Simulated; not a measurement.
# ClFGaH₃OSi: a spread of methods and bases

How do the results and run time of ClFGaH₃OSi respond when the settings are drawn wide?

Computed with an electronic-structure code, Gaussian basis. Level: the settings change from run to run.

**1. The relaxed structure**

The geometry comes from an earlier relaxation with PBE0-D4 in a triple-zeta def2 set; it is a stationary point, not always the lowest conformer.

SMILES `[F][Ga]([Cl])[O][SiH3]`, 8 atoms, charge 0, spin multiplicity 1.

Atoms are counted from 1 here; the program's logs count them from 0.

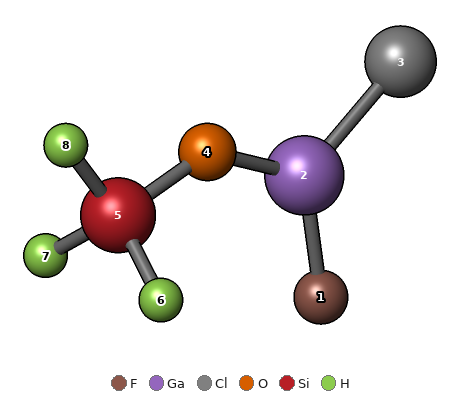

The structure; fluorine brown, gallium purple, chlorine grey, oxygen orange, silicon red, hydrogen green; atoms are numbered from 1 in the order of the file.

Geometry (Å):

```csv
atom,x (Å),y (Å),z (Å)
F1,-0.08627,-1.89028,1.76640
Ga2,1.08314,-1.12608,0.73202
Cl3,3.07645,-1.78716,0.77166
O4,0.55272,0.17594,-0.30930
Si5,-0.84391,0.97125,-0.65534
H6,-1.43113,1.56018,0.57677
H7,-1.83291,0.04411,-1.26509
H8,-0.51808,2.05207,-1.61713
```

**2. PBE0-DH/6-31G***

Set apart from the defaults: charge -1, multiplicity 2, atoms shaken by 0.03 Å.

in.yaml

```yaml
crystal:
  periodic: [false, false, false]
  atoms:
    - {symbol: F, position_ang: [-0.046955, -1.907573, 1.750613]}
    - {symbol: Ga, position_ang: [1.100232, -1.132554, 0.739574]}
    - {symbol: Cl, position_ang: [3.109164, -1.865455, 0.793652]}
    - {symbol: O, position_ang: [0.530271, 0.144960, -0.318383]}
    - {symbol: Si, position_ang: [-0.835196, 0.945259, -0.669032]}
    - {symbol: H, position_ang: [-1.429732, 1.566888, 0.617417]}
    - {symbol: H, position_ang: [-1.879402, 0.088108, -1.255915]}
    - {symbol: H, position_ang: [-0.488818, 2.042674, -1.597960]}
basis:
  gaussian: {orbitals: "6-31G*"}
total_charge: -1
magnetization: {spin_polarized: true, initial_magnetization: 1}
hamiltonian: {xc: {name: PBE0-DH}}
output: {forces: true}
```

Command:

```console
$ dft run in.yaml --threads 4 --pin off --events-out ev --progress --plain --max-ram 10444MiB
```

The program printed, shortened:

```text
Functional definition: PBE0-DH
  name "PBE0-DH"
  cite "Brémond & Adamo, J. Chem. Phys. 135, 024106 (2011) doi:10.1063/1.3604569"
  cite "Perdew, Burke & Ernzerhof, Phys. Rev. Lett. 77, 3865 (1996) doi:10.1103/PhysRevLett.77.3865"
[...]
989 factors; integrals over basis functions are off by at most 6.2e-4 eV
[...]
mean field -77559.22133386 eV, -2850.2488124911 hartree, gradient 2.5e-6 eV, S^2 0.753063; 2 other end points of the search recorded, 0 dependent functions left out
21 core orbitals not correlated: weight in the atoms' cores, before any rotation towards them, 1.000 or more for the frozen orbitals, at most 0.000 for the correlated occupied ones
reference -77559.22135995 eV, -2850.2488134497 hartree; 21, 20 occupied and 67, 68 virtual orbitals, 989 factors
second order -27.63668010 eV of doubles, -0.00000000 eV of singles
[...]
Total energy: -77562.67594496 eV, -2850.3757671073 hartree
Atom 0 at    -0.046955    -1.907573     1.750613 Å, force    -1.615207    -1.235775     1.114452 eV/Å
Atom 1 at     1.100232    -1.132554     0.739574 Å, force     0.326594     0.630374     0.772019 eV/Å
Atom 2 at     3.109164    -1.865455     0.793652 Å, force     2.149105    -0.985993    -0.139555 eV/Å
Atom 3 at     0.530271     0.144960    -0.318383 Å, force    -0.489968     1.305318    -1.763267 eV/Å
Atom 4 at    -0.835196     0.945259    -0.669032 Å, force     0.197366     0.243778     1.379915 eV/Å
Atom 5 at    -1.429732     1.566888     0.617417 Å, force     0.095788    -0.172991    -0.845873 eV/Å
Atom 6 at    -1.879402     0.088108    -1.255915 Å, force    -0.390037    -0.041601    -0.281682 eV/Å
Atom 7 at    -0.488818     2.042674    -1.597960 Å, force    -0.273641     0.256891    -0.236009 eV/Å
Dipole moment:    -0.255591     0.128986    -0.299146 e Å
```

It took 9.5 s on 4 threads of AMD EPYC 7B13, shared host; peak memory 0.42 GiB.

Largest force 2.369 eV/Å, ⟨S²⟩ 0.753.

**3. B3LYP/cc-pVTZ-DK**

Set apart from the defaults: atoms shaken by 0.03 Å.

in.yaml

```yaml
crystal:
  periodic: [false, false, false]
  atoms:
    - {symbol: F, position_ang: [-0.087988, -1.904154, 1.794646]}
    - {symbol: Ga, position_ang: [1.122542, -1.122584, 0.744584]}
    - {symbol: Cl, position_ang: [3.061572, -1.808179, 0.744482]}
    - {symbol: O, position_ang: [0.598415, 0.157969, -0.329601]}
    - {symbol: Si, position_ang: [-0.790151, 0.986726, -0.643110]}
    - {symbol: H, position_ang: [-1.368944, 1.575243, 0.585209]}
    - {symbol: H, position_ang: [-1.887006, 0.092251, -1.281593]}
    - {symbol: H, position_ang: [-0.521203, 1.994235, -1.596298]}
basis:
  gaussian: {orbitals: cc-pVTZ-DK}
hamiltonian: {xc: {name: B3LYP}}
```

Same command.

The program printed, shortened:

```text
Functional definition: B3LYP
  name "B3LYP"
  cite "Stephens, Devlin, Chabalowski & Frisch, J. Phys. Chem. 98, 11623 (1994) doi:10.1021/j100096a001"
  cite "Becke, Phys. Rev. A 38, 3098 (1988) doi:10.1103/PhysRevA.38.3098"
  cite "Lee, Yang & Parr, Phys. Rev. B 37, 785 (1988) doi:10.1103/PhysRevB.37.785"
  cite "Vosko, Wilk & Nusair, Can. J. Phys. 58, 1200 (1980) doi:10.1139/p80-159"
[...]
1477 factors; their error is unknown
[...]
mean field -78177.05540232 eV, -2872.9537957240 hartree, gradient 2.0e-5 eV, S^2 0.000000; 0 other end points of the search recorded, 0 dependent functions left out
reference -78177.05569125 eV, -2872.9538063417 hartree; 41, 41 occupied and 172, 172 virtual orbitals, 1477 factors
Total energy: -78177.05569125 eV, -2872.9538063417 hartree
Relativity: scalar
```

Wall time 2.7 s (4 threads of AMD EPYC 7B13, shared host); peak memory 0.57 GiB.

**4. PBE/aug-cc-pVDZ**

Set apart from the defaults: multiplicity 3, atoms shaken by 0.08 Å, density fitting with def2-universal-jkfit, finite nuclei, the search for lower states set to full.

in.yaml

```yaml
crystal:
  periodic: [false, false, false]
  atoms:
    - {symbol: F, position_ang: [-0.106577, -1.891459, 1.782684]}
    - {symbol: Ga, position_ang: [1.204663, -1.130852, 0.718826]}
    - {symbol: Cl, position_ang: [3.043595, -1.571743, 0.688039]}
    - {symbol: O, position_ang: [0.538579, 0.161706, -0.271927]}
    - {symbol: Si, position_ang: [-0.785262, 1.112054, -0.521073]}
    - {symbol: H, position_ang: [-1.362977, 1.424940, 0.518027]}
    - {symbol: H, position_ang: [-1.769868, -0.009807, -1.326034]}
    - {symbol: H, position_ang: [-0.394652, 2.015706, -1.637088]}
basis:
  gaussian: {orbitals: aug-cc-pVDZ, fitting: {mean_field: def2-universal-jkfit}, nuclear_model: gaussian}
magnetization: {spin_polarized: true, initial_magnetization: 2}
hamiltonian: {xc: {name: PBE}}
scf: {lower_state_search: full}
output: {forces: true}
```

The command is unchanged.

The program printed, shortened:

```text
Functional definition: PBE
  name "PBE"
  cite "Perdew, Burke & Ernzerhof, Phys. Rev. Lett. 77, 3865 (1996) doi:10.1103/PhysRevLett.77.3865"
  parent pbe
[...]
730 factors; integrals over basis functions are off by at most 4.2e-1 eV
[...]
mean field -77565.68892359 eV, -2850.4864920297 hartree, gradient 9.6e-6 eV, S^2 2.005068; 18 other end points of the search recorded, 0 dependent functions left out
[...]
reference -77565.68901665 eV, -2850.4864954495 hartree; 42, 40 occupied and 121, 123 virtual orbitals, 730 factors
Total energy: -77565.68901665 eV, -2850.4864954495 hartree
Atom 0 at    -0.106577    -1.891459     1.782684 Å, force     0.051273     0.080524     0.100827 eV/Å
Atom 1 at     1.204663    -1.130852     0.718826 Å, force    -6.406247    -1.205073     1.866802 eV/Å
Atom 2 at     3.043595    -1.571743     0.688039 Å, force     7.723860    -1.740467     0.038561 eV/Å
Atom 3 at     0.538579     0.161706    -0.271927 Å, force    -0.179891     1.415457    -1.948314 eV/Å
Atom 4 at    -0.785262     1.112054    -0.521073 Å, force     2.419355    -1.568280    -7.166148 eV/Å
Atom 5 at    -1.362977     1.424940     0.518027 Å, force    -4.097821     2.429170     7.018347 eV/Å
Atom 6 at    -1.769868    -0.009807    -1.326034 Å, force     0.730830     0.259528     0.319872 eV/Å
Atom 7 at    -0.394652     2.015706    -1.637088 Å, force    -0.241358     0.329140    -0.229946 eV/Å
Dipole moment:    -0.266665     0.672786    -0.469656 e Å
```

Run time: 26 s. Hardware: 4 threads of AMD EPYC 7B13, shared host; peak memory 0.41 GiB.

Largest force 8.482 eV/Å, dipole 4.14 D, ⟨S²⟩ 2.005.

**5. RPBE/STO-3G**

This run has D3(BJ) dispersion.

in.yaml

```yaml
crystal:
  periodic: [false, false, false]
  atoms:
    - {symbol: F, position_ang: [-0.086272, -1.890285, 1.766401]}
    - {symbol: Ga, position_ang: [1.083137, -1.126081, 0.732019]}
    - {symbol: Cl, position_ang: [3.076447, -1.787164, 0.771659]}
    - {symbol: O, position_ang: [0.552717, 0.175942, -0.309301]}
    - {symbol: Si, position_ang: [-0.843913, 0.971247, -0.655337]}
    - {symbol: H, position_ang: [-1.431131, 1.560175, 0.576771]}
    - {symbol: H, position_ang: [-1.832907, 0.044108, -1.265091]}
    - {symbol: H, position_ang: [-0.518078, 2.052067, -1.617132]}
basis:
  gaussian: {orbitals: STO-3G}
hamiltonian: {xc: {name: RPBE}, dispersion: d3bj}
output: {forces: true}
```

Launched as before.

The program printed, shortened:

```text
Functional definition: RPBE
  name "RPBE"
  cite "Hammer, Hansen & Nørskov, Phys. Rev. B 59, 7413 (1999) doi:10.1103/PhysRevB.59.7413"
  cite "Perdew, Burke & Ernzerhof, Phys. Rev. Lett. 77, 3865 (1996) doi:10.1103/PhysRevLett.77.3865"
[...]
562 factors; integrals over basis functions are off by at most 3.9e-5 eV
[...]
mean field -76679.13611191 eV, -2817.9062771273 hartree, gradient 1.7e-5 eV, S^2 0.000000; 2 other end points of the search recorded, 0 dependent functions left out
[...]
reference -76679.13613569 eV, -2817.9062780015 hartree; 41, 41 occupied and 8, 8 virtual orbitals, 562 factors
Total energy: -76680.27743784 eV, -2817.9482200817 hartree
Atom 0 at    -0.086272    -1.890285     1.766401 Å, force     1.222642     0.767112    -1.049365 eV/Å
Atom 1 at     1.083137    -1.126081     0.732019 Å, force    -2.233732     2.557562    -1.713596 eV/Å
Atom 2 at     3.076447    -1.787164     0.771659 Å, force    -0.646056     0.175475     0.024524 eV/Å
Atom 3 at     0.552717     0.175942    -0.309301 Å, force     3.562039    -4.240151     2.886455 eV/Å
Atom 4 at    -0.843913     0.971247    -0.655337 Å, force    -2.283059     0.906980    -0.202917 eV/Å
Atom 5 at    -1.431131     1.560175     0.576771 Å, force     0.147669    -0.138726    -0.454226 eV/Å
Atom 6 at    -1.832907     0.044108    -1.265091 Å, force     0.298525     0.361954     0.171044 eV/Å
Atom 7 at    -0.518078     2.052067    -1.617132 Å, force    -0.068026    -0.390206     0.338082 eV/Å
Dipole moment:    -0.560350     0.264455    -0.084522 e Å
```

It took 1.1 s on 4 threads of AMD EPYC 7B13, shared host.

Largest force 6.245 eV/Å, dipole 3.00 D.

**6. CAM-B3LYP/def2-TZVP**

in.yaml, as its differences from that of step 5:

```diff
@@ -12,4 +12,4 @@
 basis:
-  gaussian: {orbitals: STO-3G}
-hamiltonian: {xc: {name: RPBE}, dispersion: d3bj}
+  gaussian: {orbitals: def2-TZVP}
+hamiltonian: {xc: {name: CAM-B3LYP}}
 output: {forces: true}
```

Same command.

The program printed, shortened:

```text
Functional definition: CAM-B3LYP
  name "CAM-B3LYP"
  cite "Yanai, Tew & Handy, Chem. Phys. Lett. 393, 51 (2004) doi:10.1016/j.cplett.2004.06.011"
  cite "Iikura, Tsuneda, Yanai & Hirao, J. Chem. Phys. 115, 3540 (2001) doi:10.1063/1.1383587"
  cite "Becke, Phys. Rev. A 38, 3098 (1988) doi:10.1103/PhysRevA.38.3098"
  cite "Lee, Yang & Parr, Phys. Rev. B 37, 785 (1988) doi:10.1103/PhysRevB.37.785"
  cite "Vosko, Wilk & Nusair, Can. J. Phys. 58, 1200 (1980) doi:10.1139/p80-159"
[...]
  # Exact exchange under (alpha + beta erf(omega r))/r, Becke's under what is left of 1/r.
[...]
1366 factors; their error is unknown
310 factors; integrals over basis functions are off by at most 1.5e-5 eV
[...]
mean field -77600.98559001 eV, -2851.7836205957 hartree, gradient 4.9e-5 eV, S^2 0.000000; 0 other end points of the search recorded, 0 dependent functions left out
[...]
reference -77600.98572945 eV, -2851.7836257198 hartree; 41, 41 occupied and 161, 161 virtual orbitals, 1366 factors
Total energy: -77600.98572945 eV, -2851.7836257198 hartree
Atom 0 at    -0.086272    -1.890285     1.766401 Å, force     0.014012     0.015665    -0.020620 eV/Å
Atom 1 at     1.083137    -1.126081     0.732019 Å, force     0.039006     0.032746    -0.036298 eV/Å
Atom 2 at     3.076447    -1.787164     0.771659 Å, force    -0.012858    -0.004452     0.007308 eV/Å
Atom 3 at     0.552717     0.175942    -0.309301 Å, force    -0.099584    -0.054390     0.075705 eV/Å
Atom 4 at    -0.843913     0.971247    -0.655337 Å, force    -0.060187     0.084004    -0.063279 eV/Å
Atom 5 at    -1.431131     1.560175     0.576771 Å, force     0.059975    -0.056604    -0.109145 eV/Å
Atom 6 at    -1.832907     0.044108    -1.265091 Å, force     0.093285     0.079127     0.057776 eV/Å
Atom 7 at    -0.518078     2.052067    -1.617132 Å, force    -0.033648    -0.096097     0.088553 eV/Å
Dipole moment:     0.015362     0.136213    -0.130143 e Å
```

Run time: 4.5 s. Hardware: 4 threads of AMD EPYC 7B13, shared host; peak memory 0.74 GiB.

Largest force 0.137 eV/Å, dipole 0.91 D.

(Part 1 of 2 ends here.)
